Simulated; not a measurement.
# TaAgO₃: crystal structure

TaAgO₃ in the trigonal space group R3̄c; a = 5.477 Å and c = 13.802 Å. This is the relaxed structure, by PBEsol.

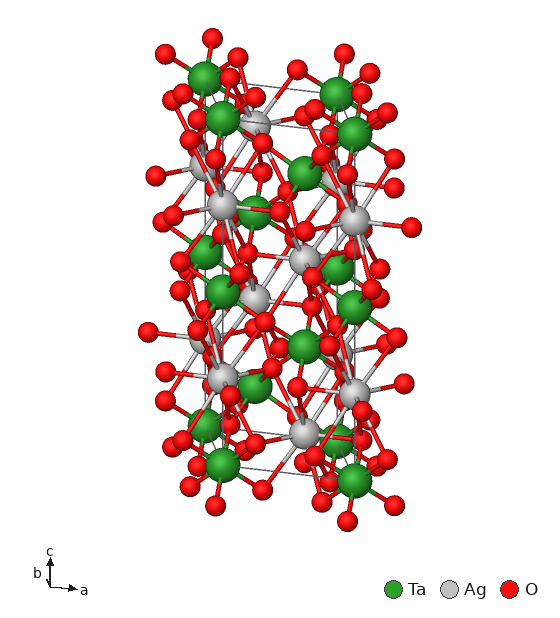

The frame is the conventional cell. Atoms beyond the cell are drawn where they complete the neighbours of those inside.

**How many O atoms surround each Ta, and how are they arranged?** Six O, at the corners of a regular octahedron, 1.99 Å away.

**How many O atoms surround each Ag, and how far away?** Nine O, three at 2.37 Å and six at 2.82 Å.

**And seen from O: to which atoms is it bound?** To three Ag and two Ta.

Run time: 77 s on 8 threads of Arm Neoverse V2, shared host (cell relaxation, PBEsol, TaAgO3, 10 atoms, k-mesh 9×9×9, cutoff 420 eV).
